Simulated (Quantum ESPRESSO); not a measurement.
# NiPt3: energy against a fixed spin moment

How stiff is the total moment of NiPt3, and does E(M) have further minima?

Calculated with Quantum ESPRESSO 7.5; PBE; plane waves with GBRV 1.5 PBE potentials, no spin-orbit coupling.

## Step 1: The starting structure

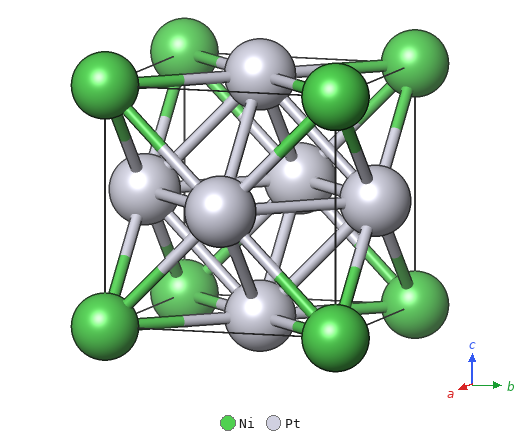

The cell as given, slightly off an axis (nickel green, platinum light grey). Some periodic images of atoms are drawn too.

The cell comes from Materials Project 2023-11-01, a database of computed structures, and need not be the stable phase.

## Step 2: No moment imposed

Contents of pw.in:

```
&CONTROL
  calculation = 'scf'
  prefix = 'pwscf'
  outdir = './tmp'
  pseudo_dir = './pseudo'
  disk_io = 'nowf'
/
&SYSTEM
  ibrav = 0
  celldm(1) = 8
  nat = 4
  ntyp = 2
  ecutwfc = 40
  ecutrho = 280
  nbnd = 43
  occupations = 'smearing'
  smearing = 'fd'
  degauss = 0.00999582
  nspin = 2
  starting_magnetization(1) = 0.0556
  starting_magnetization(2) = 0
/
&ELECTRONS
  conv_thr = 8d-09
  electron_maxstep = 150
  mixing_beta = 0.3
/
ATOMIC_SPECIES
Ni     58.6934 ni_pbe_v1.4.uspp.F.UPF
Pt    195.0840 pt_pbe_v1.4.uspp.F.UPF
CELL_PARAMETERS alat
   0.9106204218011    0.0000000000000    0.0000000000000
   0.0000000000000    0.9106204218011    0.0000000000000
   0.0000000000000    0.0000000000000    0.9106204218011
ATOMIC_POSITIONS crystal
Ni      0.0000000000    0.0000000000    0.0000000000
Pt      0.0000000000    0.5000000000    0.5000000000
Pt      0.5000000000    0.0000000000    0.5000000000
Pt      0.5000000000    0.5000000000    0.0000000000
K_POINTS automatic
8 8 8 0 0 0
```

The run is started by

```console
$ OMP_NUM_THREADS=1 mpirun -n 2 pw.x -nk 2 -in pw.in > pw.out
```

Log:

```text
Program PWSCF v.7.5 starts

     Message from routine setup:
     using ibrav=0 with symmetry is DISCOURAGED, use correct ibrav instead

     K-points division:     npool     =       2
     Subspace diagonalization in iterative solution of the eigenvalue problem:

     G-vector sticks info
     --------------------
     sticks:   dense  smooth     PW     G-vecs:    dense   smooth      PW
     Sum        1185     673    213                30647    13205    2325

     Using Slab Decomposition

     bravais-lattice index     =            0
     lattice parameter (alat)  =       8.0000  a.u.
     unit-cell volume          =     386.6180 (a.u.)^3
     number of atoms/cell      =            4
     number of atomic types    =            2
     number of electrons       =        66.00
     number of Kohn-Sham states=           43
     kinetic-energy cutoff     =      40.0000  Ry
     charge density cutoff     =     280.0000  Ry
     scf convergence threshold =      8.0E-09
     mixing beta               =       0.3000
     number of iterations used =            8  plain     mixing
     Exchange-correlation=  SLA  PW   PBX  PBC
                           (   1   4   3   4   0   0   0)

     celldm(1)=   8.000000  celldm(2)=   0.000000  celldm(3)=   0.000000
     celldm(4)=   0.000000  celldm(5)=   0.000000  celldm(6)=   0.000000

     crystal axes: (cart. coord. in units of alat)
               a(1) = (   0.910620   0.000000   0.000000 )
               a(2) = (   0.000000   0.910620   0.000000 )
               a(3) = (   0.000000   0.000000   0.910620 )

     reciprocal axes: (cart. coord. in units 2 pi/alat)
               b(1) = (  1.098152  0.000000  0.000000 )
               b(2) = (  0.000000  1.098152  0.000000 )
               b(3) = (  0.000000  0.000000  1.098152 )

     PseudoPot. # 1 for Ni read from file:
     ni_pbe_v1.4.uspp.F.UPF
     Pseudo is Ultrasoft + core correction, Zval = 18.0
     Generated by new atomic code, or converted to UPF format
     Using radial grid of  865 points,  6 beta functions with:
                l(1) =   0
                l(2) =   0
                l(3) =   1
                l(4) =   1
                l(5) =   2
                l(6) =   2
     Q(r) pseudized with 10 coefficients,  rinner =    0.980   0.980   0.980
                                                       0.980   0.980

     PseudoPot. # 2 for Pt read from file:
     pt_pbe_v1.4.uspp.F.UPF
     Pseudo is Ultrasoft + core correction, Zval = 16.0
     Generated by new atomic code, or converted to UPF format
     Using radial grid of  985 points,  6 beta functions with:
                l(1) =   0
                l(2) =   0
                l(3) =   1
                l(4) =   1
                l(5) =   2
                l(6) =   2
     Q(r) pseudized with  8 coefficients,  rinner =    1.300   1.300   1.300
                                                       1.300   1.300

     atomic species   valence    mass     pseudopotential
     Ni               18.00    58.69340     Ni( 1.00)
     Pt               16.00   195.08400     Pt( 1.00)

     Starting magnetic structure
     atomic species   magnetization
     Ni              0.056
     Pt              0.000

     48 Sym. Ops., with inversion, found

   Cartesian axes

     site n.     atom                  positions (alat units)
         1        Ni     tau(   1) = (   0.0000000   0.0000000   0.0000000  )
         2        Pt     tau(   2) = (   0.0000000   0.4553102   0.4553102  )
         3        Pt     tau(   3) = (   0.4553102   0.0000000   0.4553102  )
         4        Pt     tau(   4) = (   0.4553102   0.4553102   0.0000000  )

     number of k points=    35  Fermi-Dirac smearing, width (Ry)=  0.0100
                       cart. coord. in units 2pi/alat
        k(    1) = (   0.0000000   0.0000000   0.0000000), wk =   0.0019531
        k(    2) = (   0.0000000   0.0000000   0.1372690), wk =   0.0117188
        k(    3) = (   0.0000000   0.0000000   0.2745381), wk =   0.0117188
        k(    4) = (   0.0000000   0.0000000   0.4118071), wk =   0.0117188
        k(    5) = (   0.0000000   0.0000000  -0.5490762), wk =   0.0058594
        [... 30 further k-points ...]

     Dense  grid:    30647 G-vectors     FFT dimensions: (  40,  40,  40)

     Smooth grid:    13205 G-vectors     FFT dimensions: (  30,  30,  30)

     Check: negative core charge=   -0.000004
     Generating pointlists ...
     new r_m :   0.2656 (alat units)  2.1249 (a.u.) for type    1
     new r_m :   0.2656 (alat units)  2.1249 (a.u.) for type    2

     Initial potential from superposition of free atoms

     starting charge      62.5000, renormalised to      66.0000

     negative rho (up, down):  2.832E-01 2.832E-01
     Starting wfcs are   49 randomized atomic wfcs

     Self-consistent Calculation

     iteration #  1     ecut=    40.00 Ry     beta= 0.30
     Davidson diagonalization with overlap
     ethr =  1.00E-02,  avg # of iterations =  3.2

     negative rho (up, down):  2.677E-01 2.670E-01

     total energy              =    -973.22822762 Ry
     estimated scf accuracy    <      12.46016299 Ry

     total magnetization       =     1.10 Bohr mag/cell
     absolute magnetization    =     1.15 Bohr mag/cell

     iteration #  2     ecut=    40.00 Ry     beta= 0.30
     Davidson diagonalization with overlap
     ethr =  1.00E-02,  avg # of iterations =  2.8

     negative rho (up, down):  2.624E-01 2.618E-01

     total energy              =    -974.64087740 Ry
     estimated scf accuracy    <       7.94125446 Ry

     total magnetization       =     0.08 Bohr mag/cell
     absolute magnetization    =     0.09 Bohr mag/cell

     iteration #  3     ecut=    40.00 Ry     beta= 0.30
     Davidson diagonalization with overlap
     ethr =  1.00E-02,  avg # of iterations =  2.0

     negative rho (up, down):  2.581E-01 2.568E-01

     total energy              =    -975.27753236 Ry
     estimated scf accuracy    <       0.66051056 Ry

     total magnetization       =     1.30 Bohr mag/cell
     absolute magnetization    =     1.35 Bohr mag/cell

     [... further iterations left out ...]

     iteration # 13     ecut=    40.00 Ry     beta= 0.30
     Davidson diagonalization with overlap
     ethr =  3.62E-08,  avg # of iterations =  1.0

     negative rho (up, down):  2.551E-01 2.518E-01

     total energy              =    -975.39499198 Ry
     estimated scf accuracy    <       0.00001988 Ry

     total magnetization       =     1.01 Bohr mag/cell
     absolute magnetization    =     1.10 Bohr mag/cell

     iteration # 14     ecut=    40.00 Ry     beta= 0.30
     Davidson diagonalization with overlap
     ethr =  3.01E-08,  avg # of iterations =  1.0

     negative rho (up, down):  2.551E-01 2.517E-01

     total energy              =    -975.39499294 Ry
     estimated scf accuracy    <       0.00000007 Ry

     total magnetization       =     1.01 Bohr mag/cell
     absolute magnetization    =     1.11 Bohr mag/cell

     iteration # 15     ecut=    40.00 Ry     beta= 0.30
     Davidson diagonalization with overlap
     ethr =  1.04E-10,  avg # of iterations =  2.4

     negative rho (up, down):  2.551E-01 2.517E-01

     total energy              =    -975.39499296 Ry
     estimated scf accuracy    <       0.00000075 Ry

     total magnetization       =     1.02 Bohr mag/cell
     absolute magnetization    =     1.11 Bohr mag/cell

     iteration # 16     ecut=    40.00 Ry     beta= 0.30
     Davidson diagonalization with overlap
     ethr =  1.04E-10,  avg # of iterations =  2.2

     negative rho (up, down):  2.551E-01 2.517E-01

     Magnetic moment per site  (integrated on atomic sphere of radius R)
     atom   1 (R=0.266)  charge= 17.0818  magn=  0.6603
     atom   2 (R=0.266)  charge= 13.9228  magn=  0.1315
     atom   3 (R=0.266)  charge= 13.9228  magn=  0.1315
     atom   4 (R=0.266)  charge= 13.9228  magn=  0.1315

     End of self-consistent calculation

     [... lines left out ...]
     the Fermi energy is    21.1332 ev

!    total energy              =    -975.39499301 Ry
     estimated scf accuracy    <          1.3E-09 Ry
     smearing contrib. (-TS)   =      -0.02609933 Ry
     internal energy E=F+TS    =    -975.36889367 Ry

     The total energy is F=E-TS. E is the sum of the following terms:
     one-electron contribution =    -275.62898429 Ry
     hartree contribution      =     192.89872744 Ry
     xc contribution           =    -206.33743397 Ry
     ewald contribution        =    -686.30120285 Ry

     total magnetization       =     1.02 Bohr mag/cell
     absolute magnetization    =     1.11 Bohr mag/cell

     convergence has been achieved in  16 iterations

=------------------------------------------------------------------------------=
   JOB DONE.
=------------------------------------------------------------------------------=
```

The job ended after 52 s (2 MPI ranks of Arm Neoverse V2, shared host; peak memory 0.29 GiB; 1.7 min of CPU time).

Spin moment in the atom's sphere by atom:

| atom | spin moment in the atom's sphere (μB) |
| --- | --- |
| Ni1 | 0.660 |
| Pt2 | 0.132 |
| Pt3 | 0.132 |
| Pt4 | 0.132 |

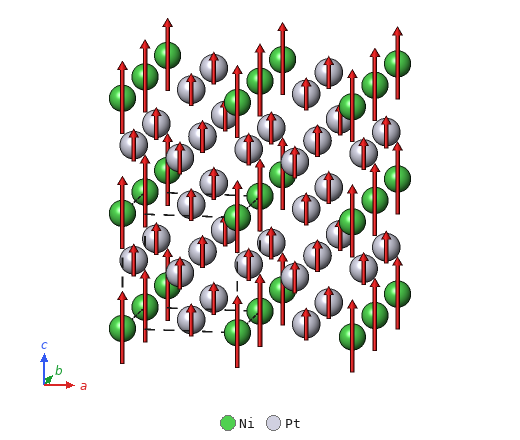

Spin moment in the atom's sphere as arrows, the longest 0.660 μB. Up and down stand for the sign. Arrows give size and sign along the axis of quantisation, drawn up and down the page. Each arrow also spans its atom, so small moments look longer than they are. 2×2×2 cells are drawn. Some periodic images of atoms are drawn too.

This step gave:

```yaml
smearing_term_ts: 0.3551 eV
magnetization: 1.015 μB
absolute_magnetization: 1.111 μB
final_state: ferromagnetic
```

## Step 3: Moment fixed at 0 μB

The two spin channels are filled to separate Fermi energies, so that the total moment meets the target. Half of the up one less the down one is the slope dE/dM.

Changes to pw.in since step 2:

```diff
@@ -14,3 +14,3 @@
   ecutrho = 280
-  nbnd = 43
+  nbnd = 44
   occupations = 'smearing'
@@ -19,4 +19,5 @@
   nspin = 2
-  starting_magnetization(1) = 0.0556
+  starting_magnetization(1) = 0.0028
   starting_magnetization(2) = 0
+  tot_magnetization = 0
 /
```

Log:

```text
     [... lines left out ...]
Program PWSCF v.7.5 starts
     [... lines left out ...]
     number of atoms/cell      =            4
     [... lines left out ...]
     number of electrons       =        66.00 (up:  33.00, down:  33.00)
     number of Kohn-Sham states=           44
     kinetic-energy cutoff     =      40.0000  Ry
     charge density cutoff     =     280.0000  Ry
     scf convergence threshold =      8.0E-09
     [... lines left out ...]
     48 Sym. Ops., with inversion, found
     [... lines left out ...]
     number of k points=    35  Fermi-Dirac smearing, width (Ry)=  0.0100
     [... lines left out ...]
     iteration # 15     ecut=    40.00 Ry     beta= 0.30
     [... lines left out ...]
     Magnetic moment per site  (integrated on atomic sphere of radius R)
     atom   1 (R=0.266)  charge= 17.0931  magn=  0.0000
     atom   2 (R=0.266)  charge= 13.9199  magn= -0.0000
     atom   3 (R=0.266)  charge= 13.9199  magn= -0.0000
     atom   4 (R=0.266)  charge= 13.9199  magn= -0.0000
     [... lines left out ...]
     the spin up/dw Fermi energies are    21.0998   21.0999 ev
!    total energy              =    -975.39383358 Ry
     estimated scf accuracy    <          4.9E-09 Ry
     smearing contrib. (-TS)   =      -0.02953861 Ry
     [... lines left out ...]
     total magnetization       =    -0.00 Bohr mag/cell
     absolute magnetization    =     0.00 Bohr mag/cell
     convergence has been achieved in  15 iterations
```

Run time: 50 s. Hardware: 2 MPI ranks; peak memory 0.3 GiB; 100 s of CPU time.

This step gave:

```yaml
magnetization: 0 μB
absolute_magnetization: 0 μB
half_the_difference_of_the_two_fermi_energies: 0 meV
largest_moment: 0 μB
```

## Step 4: Moment fixed at 0.269 μB

Changes to pw.in since step 3:

```diff
@@ -19,5 +19,5 @@
   nspin = 2
-  starting_magnetization(1) = 0.0028
+  starting_magnetization(1) = 0.0149
   starting_magnetization(2) = 0
-  tot_magnetization = 0
+  tot_magnetization = 0.269
 /
```

Log:

```text
     [... lines left out ...]
Program PWSCF v.7.5 starts
     [... lines left out ...]
     number of atoms/cell      =            4
     [... lines left out ...]
     number of electrons       =        66.00 (up:  33.13, down:  32.87)
     number of Kohn-Sham states=           44
     kinetic-energy cutoff     =      40.0000  Ry
     charge density cutoff     =     280.0000  Ry
     scf convergence threshold =      8.0E-09
     [... lines left out ...]
     48 Sym. Ops., with inversion, found
     [... lines left out ...]
     number of k points=    35  Fermi-Dirac smearing, width (Ry)=  0.0100
     [... lines left out ...]
     iteration # 16     ecut=    40.00 Ry     beta= 0.30
     [... lines left out ...]
     Magnetic moment per site  (integrated on atomic sphere of radius R)
     atom   1 (R=0.266)  charge= 17.0920  magn=  0.2221
     atom   2 (R=0.266)  charge= 13.9202  magn=  0.0210
     atom   3 (R=0.266)  charge= 13.9202  magn=  0.0210
     atom   4 (R=0.266)  charge= 13.9202  magn=  0.0210
     [... lines left out ...]
     the spin up/dw Fermi energies are    21.0852   21.1191 ev
!    total energy              =    -975.39401040 Ry
     estimated scf accuracy    <          6.6E-09 Ry
     smearing contrib. (-TS)   =      -0.02914854 Ry
     [... lines left out ...]
     total magnetization       =     0.27 Bohr mag/cell
     absolute magnetization    =     0.31 Bohr mag/cell
     convergence has been achieved in  16 iterations
```

It took 51 s on 2 MPI ranks; peak memory 0.3 GiB; 1.7 min of CPU time.

Spin moment in the atom's sphere by atom:

| atom | spin moment in the atom's sphere (μB) |
| --- | --- |
| Ni1 | 0.222 |
| Pt2 | 0.021 |
| Pt3 | 0.021 |
| Pt4 | 0.021 |

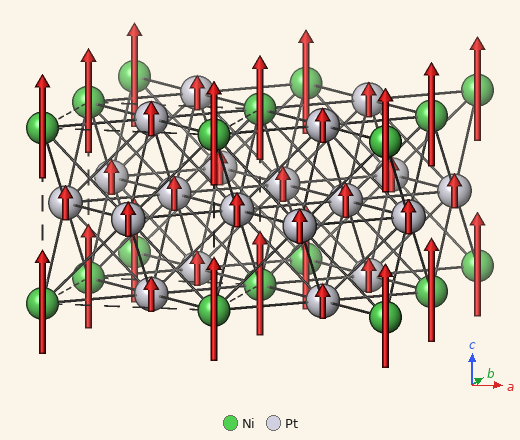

Spin moment in the atom's sphere as arrows, the longest 0.222 μB. Up and down stand for the sign. Arrows give size and sign along the axis of quantisation, drawn up and down the page. Each arrow also spans its atom, so small moments look longer than they are. 2×2×1 cells are drawn. Some periodic images of atoms are drawn too.

Numbers from this step:

| Item | Value |
| --- | --- |
| magnetization | 0.269 μB |
| absolute magnetization | 0.308 μB |
| half the difference of the two Fermi energies | -17 meV |

## Step 5: Moment fixed at 0.538 μB

Changes to pw.in since step 4:

```diff
@@ -19,5 +19,5 @@
   nspin = 2
-  starting_magnetization(1) = 0.0149
+  starting_magnetization(1) = 0.0299
   starting_magnetization(2) = 0
-  tot_magnetization = 0.269
+  tot_magnetization = 0.538
 /
```

Log:

```text
     [... lines left out ...]
Program PWSCF v.7.5 starts
     [... lines left out ...]
     number of atoms/cell      =            4
     [... lines left out ...]
     number of electrons       =        66.00 (up:  33.27, down:  32.73)
     number of Kohn-Sham states=           44
     kinetic-energy cutoff     =      40.0000  Ry
     charge density cutoff     =     280.0000  Ry
     scf convergence threshold =      8.0E-09
     [... lines left out ...]
     48 Sym. Ops., with inversion, found
     [... lines left out ...]
     number of k points=    35  Fermi-Dirac smearing, width (Ry)=  0.0100
     [... lines left out ...]
     iteration # 14     ecut=    40.00 Ry     beta= 0.30
     [... lines left out ...]
     Magnetic moment per site  (integrated on atomic sphere of radius R)
     atom   1 (R=0.266)  charge= 17.0893  magn=  0.4156
     atom   2 (R=0.266)  charge= 13.9209  magn=  0.0505
     atom   3 (R=0.266)  charge= 13.9209  magn=  0.0505
     atom   4 (R=0.266)  charge= 13.9209  magn=  0.0505
     [... lines left out ...]
     the spin up/dw Fermi energies are    21.0851   21.1331 ev
!    total energy              =    -975.39443724 Ry
     estimated scf accuracy    <          3.1E-09 Ry
     smearing contrib. (-TS)   =      -0.02815480 Ry
     [... lines left out ...]
     total magnetization       =     0.54 Bohr mag/cell
     absolute magnetization    =     0.61 Bohr mag/cell
     convergence has been achieved in  14 iterations
```

Wall time 44 s (2 MPI ranks); peak memory 0.3 GiB; 89 s of CPU time.

Numbers from this step:

| Quantity | Value |
| --- | --- |
| magnetization | 0.538 μB |
| absolute magnetization | 0.606 μB |
| half the difference of the two Fermi energies | -24 meV |
| largest moment | 0.4156 μB |

## Step 6: A faulty input

As a test, an input with a fault in it is run.

Contents of pw.in:

```
&CONTROL
  calculation = 'scf'
  prefix = 'pwscf'
  outdir = './tmp'
  pseudo_dir = './pseudo'
  disk_io = 'nowf'
/
&SYSTEM
  ibrav = 0
  nat = 4
  ntyp = 2
  ecutwfc = 40
  ecutrho = 280
  nbnd = 43
  occupations = 'smearing'
  smearing = 'fd'
  degauss = 0.00999582
  nspin = 2
  starting_magnetization(1) = 0.0556
  starting_magnetization(2) = 0
&ELECTRONS
  conv_thr = 8d-09
  electron_maxstep = 75
  mixing_beta = 0.3
/
ATOMIC_SPECIES
Ni     58.6934 ni_pbe_v1.4.uspp.F.UPF
Pt    195.0840 pt_pbe_v1.4.uspp.F.UPF
CELL_PARAMETERS angstrom
   3.8550366000    0.0000000000    0.0000000000
   0.0000000000    3.8550366000    0.0000000000
   0.0000000000    0.0000000000    3.8550366000
ATOMIC_POSITIONS crystal
Ni      0.0000000000    0.0000000000    0.0000000000
Pt      0.0000000000    0.5000000000    0.5000000000
Pt      0.5000000000    0.0000000000    0.5000000000
Pt      0.5000000000    0.5000000000    0.0000000000
K_POINTS automatic
8 8 8 0 0 0
```

Log:

```text
     [... lines left out ...]
Program PWSCF v.7.5 starts
     Error in routine  read_namelists (1):
      bad line in namelist &system: "&ELECTRONS" (error could be in the previous line)
 %%%%%%%%%%%%%%%%%%%%%%%%%%%%%%%%%%%%%%%%%%%%%%%%%%%%%%%%%%%%%%%%%%%%%%%%%%%%%%
     stopping ...
```

The job ended after 0.49 s (2 MPI ranks; peak memory 0.05 GiB).

The input was rejected at the start.

The program's message: “read_namelists (1): bad line in namelist &system: "&ELECTRONS" (error could be in the previous line)”

The fault put into the input: a namelist without its slash.

## Step 7: All moments

The runs not shown differ in the target, the start and the number of states alone. The point at 1.02 μB is the free run, entered with slope zero.

Table of energy over the lowest by total spin moment:

| total spin moment (μB a cell) | energy over the lowest (meV a cell) |
| --- | --- |
| 0.000 | 15.8 |
| 0.269 | 13.4 |
| 0.538 | 7.56 |
| 0.808 | 1.80 |
| 1.015 | 0 |
| 1.077 | 0.186 |
| 1.346 | 6.03 |
| 1.615 | 21.4 |

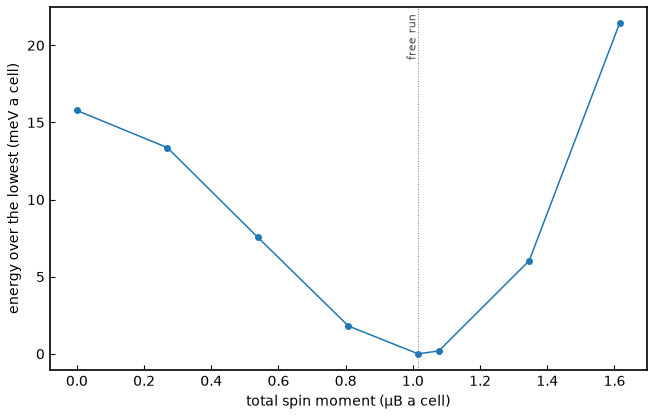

Energy over the lowest, plotted against total spin moment.

Table of dE/dM by total spin moment:

| total spin moment (μB a cell) | dE/dM (meV/μB) |
| --- | --- |
| 0.000 | -0.00460 |
| 0.269 | -17.0 |
| 0.538 | -24.0 |
| 0.808 | -16.1 |
| 1.015 | 0 |
| 1.077 | 6.15 |
| 1.346 | 38.6 |
| 1.615 | 76.5 |

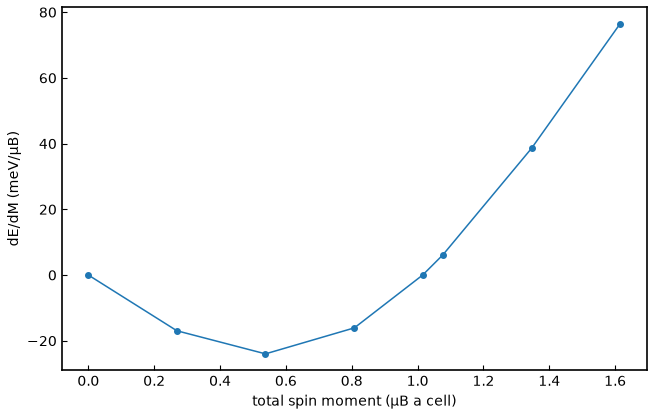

dE/dM against total spin moment.

Table of largest site moment by total spin moment:

| total spin moment (μB a cell) | largest site moment (μB) |
| --- | --- |
| 0.000 | 2.5e-5 |
| 0.269 | 0.222 |
| 0.538 | 0.416 |
| 0.808 | 0.569 |
| 1.015 | 0.660 |
| 1.077 | 0.684 |
| 1.346 | 0.772 |
| 1.615 | 0.846 |

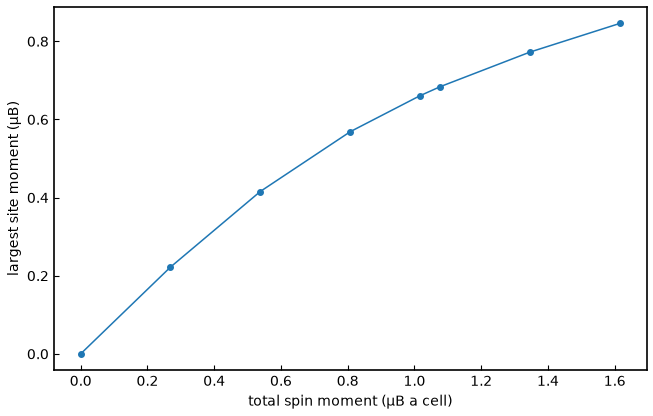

Largest site moment, plotted against total spin moment.

## Step 8: Results

| Item | Value |
| --- | --- |
| moment of the free run | 1.02 μB a cell |
| energy at zero total moment | 15.8 meV a cell over the lowest |

What this shows: At zero total moment the site moments vanish, so the 16 meV a cell is the energy of forming them. The points show one minimum alone. The cell holds one seeded atom, so opposed orders, which may lie lower, cannot form in it. Energies are free energies at an electronic temperature of 1580 K, which lowers moments and differences where the moments are itinerant.

[Logs and program files are shortened in this print: banners, set-up blocks, solver, clock and traceback lines can be left out without a mark of their own.]

[Logs are printed without paths, hosts, clocks, repeated set-up lines and the standing remarks that a program may print on its own settings, such as how far it seeks lower states.]

[Hosts, paths, dates, database ids (printed as entryN), source tags and the programs' standing remarks are cut or masked in the printed files.]

[Where a cell is said to come from a database of computed structures, the database is the Materials Project.]
